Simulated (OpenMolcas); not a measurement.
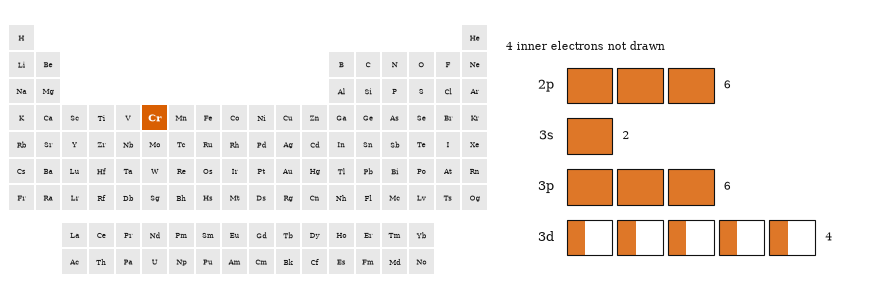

Left, the place of chromium in the periodic table; right, the outer shells of the leading configuration of the lowest level: a box for each of the 2l + 1 orbitals, shaded by the share of the shell that is filled, with the electron count at the right.

## Cr²⁺: multiconfigurational calculation (part 1 of 2)

Cr²⁺, among 4 point charges of −1 e at 2.14 Å, tetrahedron (Td), whose field is part of the energies. Computed at this level: state-averaged CASSCF, active space 4 electrons in the shell 3d, basis ANO-RCC-VDZP, DKH2 scalar Hamiltonian, spin-orbit coupling by RASSI with atomic mean-field integrals (OpenMolcas).

**Key numbers**

| quantity | value |
| --- | --- |
| outcome | converged |
| energy of the lowest spin-free term | −1050.84067 hartree |
| energy of the lowest spin-orbit level | −1050.84168 hartree |
| largest spread among components of a term | 0.0 cm⁻¹ |
| hardware | 1 thread of Arm Neoverse V1, 24 GiB of memory available, shared host |
| wall time | 25 s |

**Notes**

Without dynamic correlation the splittings between terms come out too large, often by 20 to 50 %. To bear in mind: point charges lack covalency, field too small at true ligand charges.

**Input file**
```
&GATEWAY
Coord
1

Cr 0.0 0.0 0.0
Basis=ANO-RCC-VDZP
Group=NoSym
NoMove
AngMom=0.0 0.0 0.0
AMFI
XField
4 Angstrom 0
1.235530 1.235530 1.235530 -1.000000
1.235530 -1.235530 -1.235530 -1.000000
-1.235530 1.235530 -1.235530 -1.000000
-1.235530 -1.235530 1.235530 -1.000000
&SEWARD
&RASSCF
FileOrb=start.orb
Symmetry=1
Spin=5
nActEl=4 0 0
Inactive=9
Ras2=5
CIRoot=5 5 1
SDav=5
CIMx=300
Iter=120 100
PrWF=0.3
OrbListing=Nothing
MaxOrb=0
>>> COPY $Project.JobIph JOB001
&RASSCF
FileOrb=start.orb
Symmetry=1
Spin=3
nActEl=4 0 0
Inactive=9
Ras2=5
CIRoot=45 45 1
SDav=45
CIMx=300
Iter=120 100
PrWF=0.3
OrbListing=Nothing
MaxOrb=0
>>> COPY $Project.JobIph JOB002
&RASSCF
FileOrb=start.orb
Symmetry=1
Spin=1
nActEl=4 0 0
Inactive=9
Ras2=5
CIRoot=50 50 1
SDav=50
CIMx=300
Iter=120 100
PrWF=0.3
OrbListing=Nothing
MaxOrb=0
>>> COPY $Project.JobIph JOB003
&RASSI
NrOfJobIphs=3 5 45 50
1 2 3 4 5
1 2 3 4 5 6 7 8 9 10 11 12 13 14 15 16 17 18 19 20 21 22 23 24 25 26 27
28 29 30 31 32 33 34 35 36 37 38 39 40 41 42 43 44 45
1 2 3 4 5 6 7 8 9 10 11 12 13 14 15 16 17 18 19 20 21 22 23 24 25 26 27
28 29 30 31 32 33 34 35 36 37 38 39 40 41 42 43 44 45 46 47 48 49 50
IphNames
JOB001
JOB002
JOB003
EJob
SpinOrbit
DIPRint=1.0
SOCoupling=1000.0
Subsets=2
Property=9
'ANGMOM' 1 'ANGMOM' 2 'ANGMOM' 3 'MLTPL  1' 1 'MLTPL  1' 2 'MLTPL  1' 3
'AMFI' 1 'AMFI' 2 'AMFI' 3
SOProperty=3
'ANGMOM' 1 'ANGMOM' 2 'ANGMOM' 3
```

The file start.orb holds starting orbitals from an earlier step. A driver script formed the levels outside the program, from RASSI's spin-orbit matrix and the active-space energies, averaged over the components of each term or state.

Command:
```bash
OMP_NUM_THREADS=1 MOLCAS_MEM=1689 MOLCAS_PROJECT=a pymolcas a.inp > a.log  # once for each step of the input, in one work folder
```

**Output (extracts)**
```
--- SEWARD ---
Basis set label: CR.ANO-RCC...5S4P2D1F.

      Electronic valence basis set:
      ------------------
      Associated Effective Charge  24.000000 au
      Associated Actual Charge     24.000000 au
      Nuclear Model: Point charge

      Shell  nPrim  nBasis  Cartesian Spherical Contaminant
         s      21       5        X
         p      15       4        X
         d      10       2                 X
         f       6       1                 X
                  Relativistic Douglas-Kroll-Hess integrals:
                    - DKH order of Hamiltonian: 2
                    - DKH order of Properties : 0
                  Atomic mean-field integrals
--- RASSCF ---
Wave function specifications:
      -----------------------------

      Number of closed shell electrons          18
      Number of electrons in active shells       4
      Max number of holes in RAS1 space          0
      Max nr of electrons in RAS3 space          0
      Number of inactive orbitals                9
      Number of active orbitals                  5
      Number of secondary orbitals              20
      Spin quantum number                      2.0
      State symmetry                             1
Orbital specifications:
      -----------------------

      Symmetry species                           1
                                                 a
      Frozen orbitals                            0
      Inactive orbitals                          9
      Active orbitals                            5
      RAS1 orbitals                              0
      RAS2 orbitals                              5
      RAS3 orbitals                              0
      Secondary orbitals                        20
      Deleted orbitals                           0
      Number of basis functions                 34
      Number of CSFs                             5
      Number of root(s) required                 5
      Iter CI   SX   CI       RASSCF       Energy    max ROT     max BLB   max BLB  Level Ln srch  Step   QN
          iter iter root      energy       change     param      element    value   shift minimum  type update
 Nr of preliminary CI iterations:   1
      Total energies have been shifted. Add                -1000.00 au
        1   1    7    0   -50.76651867    0.00E+00  -1.15E-01*   8  21 1 -1.67E-01*  0.25   0.00    SX    NO
        2   1    7    0   -50.82506542   -5.85E-02* -3.66E-02    9  22 1  1.53E-01*  0.44   0.00    SX    NO
        3   1    7    0   -50.83641933   -1.14E-02* -1.94E-02    7  20 1 -4.69E-02*  0.35   0.00    SX    NO
        4   1    7    0   -50.83821838   -1.80E-03*  7.91E-03    9  22 1  2.62E-02*  0.39   0.00    SX    NO
        5   1    6    0   -50.83861123   -3.93E-04*  2.62E-03    7  20 1 -1.09E-02*  0.37   0.69    QN   YES
        6   1    5    0   -50.83871005   -9.88E-05*  3.27E-04   11  20 1 -2.03E-04*  0.38   1.01    QN   YES
        7   1    5    0   -50.83871048   -4.32E-07*  1.69E-04   10  22 1 -7.65E-05   0.38   1.52    LS   YES
        8   1    5    0   -50.83871053   -5.67E-08* -2.90E-05    9  22 1  5.94E-05   0.38   1.00    QN   YES
        9   1    4    0   -50.83871054   -7.95E-09  -6.92E-06   11  24 1 -7.29E-06   0.38   1.12    QN   YES
      Convergence after  9 iterations
       10   1    4    0   -50.83871054   -2.79E-10  -6.92E-06    9  22 1 -3.72E-06   0.38   1.12    QN   YES
      Natural orbitals and occupation numbers for root  1
      sym 1:   1.000000  -0.000000   1.000000   1.000000   1.000000
      Natural orbitals and occupation numbers for root  2
      sym 1:  -0.000000   1.000000   1.000000   1.000000   1.000000
      Natural orbitals and occupation numbers for root  3
      sym 1:   1.000000   1.000000   1.000000  -0.000000   1.000000
::    RASSCF root number  1 Total energy:  -1050.84067196
::    RASSCF root number  2 Total energy:  -1050.84067196
::    RASSCF root number  3 Total energy:  -1050.84067196
::    RASSCF root number  4 Total energy:  -1050.83576842
::    RASSCF root number  5 Total energy:  -1050.83576842
--- RASSCF ---
Wave function specifications:
      -----------------------------

      Number of closed shell electrons          18
      Number of electrons in active shells       4
      Max number of holes in RAS1 space          0
      Max nr of electrons in RAS3 space          0
      Number of inactive orbitals                9
      Number of active orbitals                  5
      Number of secondary orbitals              20
      Spin quantum number                      1.0
      State symmetry                             1
Orbital specifications:
      -----------------------

      Symmetry species                           1
                                                 a
      Frozen orbitals                            0
      Inactive orbitals                          9
      Active orbitals                            5
      RAS1 orbitals                              0
      RAS2 orbitals                              5
      RAS3 orbitals                              0
      Secondary orbitals                        20
      Deleted orbitals                           0
      Number of basis functions                 34
      Number of CSFs                            45
      Number of root(s) required                45
      Iter CI   SX   CI       RASSCF       Energy    max ROT     max BLB   max BLB  Level Ln srch  Step   QN
          iter iter root      energy       change     param      element    value   shift minimum  type update
 Nr of preliminary CI iterations:   1
      Total energies have been shifted. Add                -1000.00 au
        1   1    6    0   -50.70267249    0.00E+00   1.54E-02   12  25 1 -1.78E-02*  0.38   0.00    SX    NO
        2   1    6    0   -50.70388542   -1.21E-03* -2.53E-03    7  20 1 -1.94E-02*  0.35   0.00    SX    NO
        3   1    6    0   -50.70404772   -1.62E-04* -2.58E-03    7  20 1  3.96E-03*  0.36   0.00    SX    NO
        4   1    6    0   -50.70407605   -2.83E-05* -8.53E-04    7  20 1 -3.40E-03*  0.36   0.00    SX    NO
        5   1    6    0   -50.70408172   -5.67E-06*  3.48E-04    7  20 1  1.20E-03*  0.36   0.69    QN   YES
        6   1    5    0   -50.70408330   -1.58E-06*  4.82E-05    6  16 1 -6.60E-05   0.36   1.03    QN   YES
        7   1    5    0   -50.70408332   -1.90E-08*  2.53E-05    6  16 1 -2.66E-05   0.36   1.39    QN   YES
        8   1    4    0   -50.70408332   -2.04E-09  -2.47E-06   12  25 1  1.55E-06   0.36   1.03    QN   YES
      Convergence after  8 iterations
        9   1    4    0   -50.70408332   -2.68E-11  -2.47E-06    6  16 1  8.92E-07   0.36   1.03    QN   YES
      Natural orbitals and occupation numbers for root  1
      sym 1:   0.400578   0.410915   0.990063   1.489657   0.708786
      Natural orbitals and occupation numbers for root  2
      sym 1:   1.481044   0.415613   0.703742   0.999287   0.400313
      Natural orbitals and occupation numbers for root  3
      sym 1:   0.706529   0.412961   1.485809   0.994189   0.400512
::    RASSCF root number  1 Total energy:  -1050.75448664
::    RASSCF root number  2 Total energy:  -1050.75448664
::    RASSCF root number  3 Total energy:  -1050.75448664
::    RASSCF root number  4 Total energy:  -1050.75270375
::    RASSCF root number  5 Total energy:  -1050.75270375
::    RASSCF root number  6 Total energy:  -1050.75270375
::    RASSCF root number  7 Total energy:  -1050.74964619
::    RASSCF root number  8 Total energy:  -1050.74964619
::    RASSCF root number  9 Total energy:  -1050.74964619
::    RASSCF root number 10 Total energy:  -1050.74886642
::    RASSCF root number 11 Total energy:  -1050.74886642
::    RASSCF root number 12 Total energy:  -1050.74164360
::    RASSCF root number 13 Total energy:  -1050.74164360
::    RASSCF root number 14 Total energy:  -1050.74164360
::    RASSCF root number 15 Total energy:  -1050.73775556
::    RASSCF root number 16 Total energy:  -1050.73775556
::    RASSCF root number 17 Total energy:  -1050.73775556
::    RASSCF root number 18 Total energy:  -1050.73666508
::    RASSCF root number 19 Total energy:  -1050.73666508
::    RASSCF root number 20 Total energy:  -1050.73666508
::    RASSCF root number 21 Total energy:  -1050.73539893
::    RASSCF root number 22 Total energy:  -1050.73019981
::    RASSCF root number 23 Total energy:  -1050.73019981
::    RASSCF root number 24 Total energy:  -1050.73019981
::    RASSCF root number 25 Total energy:  -1050.72738152
::    RASSCF root number 26 Total energy:  -1050.72738152
::    RASSCF root number 27 Total energy:  -1050.72512424
::    RASSCF root number 28 Total energy:  -1050.72512424
::    RASSCF root number 29 Total energy:  -1050.72512424
::    RASSCF root number 30 Total energy:  -1050.72426194
--- RASSCF ---
Wave function specifications:
      -----------------------------

      Number of closed shell electrons          18
      Number of electrons in active shells       4
      Max number of holes in RAS1 space          0
      Max nr of electrons in RAS3 space          0
      Number of inactive orbitals                9
      Number of active orbitals                  5
      Number of secondary orbitals              20
      Spin quantum number                      0.0
      State symmetry                             1
Orbital specifications:
      -----------------------

      Symmetry species                           1
                                                 a
      Frozen orbitals                            0
      Inactive orbitals                          9
      Active orbitals                            5
      RAS1 orbitals                              0
      RAS2 orbitals                              5
      RAS3 orbitals                              0
      Secondary orbitals                        20
      Deleted orbitals                           0
      Number of basis functions                 34
      Number of CSFs                            50
      Number of root(s) required                50
      Iter CI   SX   CI       RASSCF       Energy    max ROT     max BLB   max BLB  Level Ln srch  Step   QN
          iter iter root      energy       change     param      element    value   shift minimum  type update
 Nr of preliminary CI iterations:   1
      Total energies have been shifted. Add                -1000.00 au
        1   1    5    0   -50.63746530    0.00E+00   6.05E-03   14  26 1  7.05E-03*  0.36   0.00    SX    NO
        2   1    6    0   -50.63775564   -2.90E-04* -1.09E-03    7  20 1 -9.79E-03*  0.35   0.00    SX    NO
        3   1    6    0   -50.63779594   -4.03E-05* -1.06E-03    7  20 1  2.20E-03*  0.35   0.00    SX    NO
        4   1    6    0   -50.63780343   -7.49E-06*  3.71E-04    7  20 1 -1.80E-03*  0.35   0.00    SX    NO
        5   1    5    0   -50.63780504   -1.61E-06*  1.51E-04    7  20 1  6.85E-04*  0.35   0.68    QN   YES
        6   1    5    0   -50.63780552   -4.85E-07* -2.63E-05    6  16 1 -3.19E-05   0.35   1.02    QN   YES
        7   1    4    0   -50.63780553   -4.92E-09  -1.53E-05    6  16 1 -1.28E-05   0.35   1.45    QN   YES
      Convergence after  7 iterations
        8   1    4    0   -50.63780553   -6.48E-10  -1.53E-05    6  16 1  1.08E-06   0.35   1.45    QN   YES
      Natural orbitals and occupation numbers for root  1
      sym 1:   0.183925   0.183925   1.724113   0.183925   1.724113
      Natural orbitals and occupation numbers for root  2
      sym 1:   0.321309   0.120637   0.820823   1.577506   1.159725
      Natural orbitals and occupation numbers for root  3
      sym 1:   0.126556   0.241705   0.895044   1.089031   1.647663
::    RASSCF root number  1 Total energy:  -1050.71478864
::    RASSCF root number  2 Total energy:  -1050.71206699
::    RASSCF root number  3 Total energy:  -1050.71206699
::    RASSCF root number  4 Total energy:  -1050.71206699
::    RASSCF root number  5 Total energy:  -1050.70943251
::    RASSCF root number  6 Total energy:  -1050.70943251
::    RASSCF root number  7 Total energy:  -1050.70943251
::    RASSCF root number  8 Total energy:  -1050.70535118
::    RASSCF root number  9 Total energy:  -1050.70535118
::    RASSCF root number 10 Total energy:  -1050.70505343
::    RASSCF root number 11 Total energy:  -1050.70451403
::    RASSCF root number 12 Total energy:  -1050.70451403
::    RASSCF root number 13 Total energy:  -1050.70451403
::    RASSCF root number 14 Total energy:  -1050.70248168
::    RASSCF root number 15 Total energy:  -1050.70091013
::    RASSCF root number 16 Total energy:  -1050.70091013
::    RASSCF root number 17 Total energy:  -1050.70091013
::    RASSCF root number 18 Total energy:  -1050.69938919
::    RASSCF root number 19 Total energy:  -1050.69938919
::    RASSCF root number 20 Total energy:  -1050.69534759
::    RASSCF root number 21 Total energy:  -1050.69534759
::    RASSCF root number 22 Total energy:  -1050.69534759
::    RASSCF root number 23 Total energy:  -1050.67659582
::    RASSCF root number 24 Total energy:  -1050.66832092
::    RASSCF root number 25 Total energy:  -1050.66832092
::    RASSCF root number 26 Total energy:  -1050.66832092
::    RASSCF root number 27 Total energy:  -1050.66253449
::    RASSCF root number 28 Total energy:  -1050.66253449
::    RASSCF root number 29 Total energy:  -1050.63979986
::    RASSCF root number 30 Total energy:  -1050.63863055
```

(Continued in part 2.)
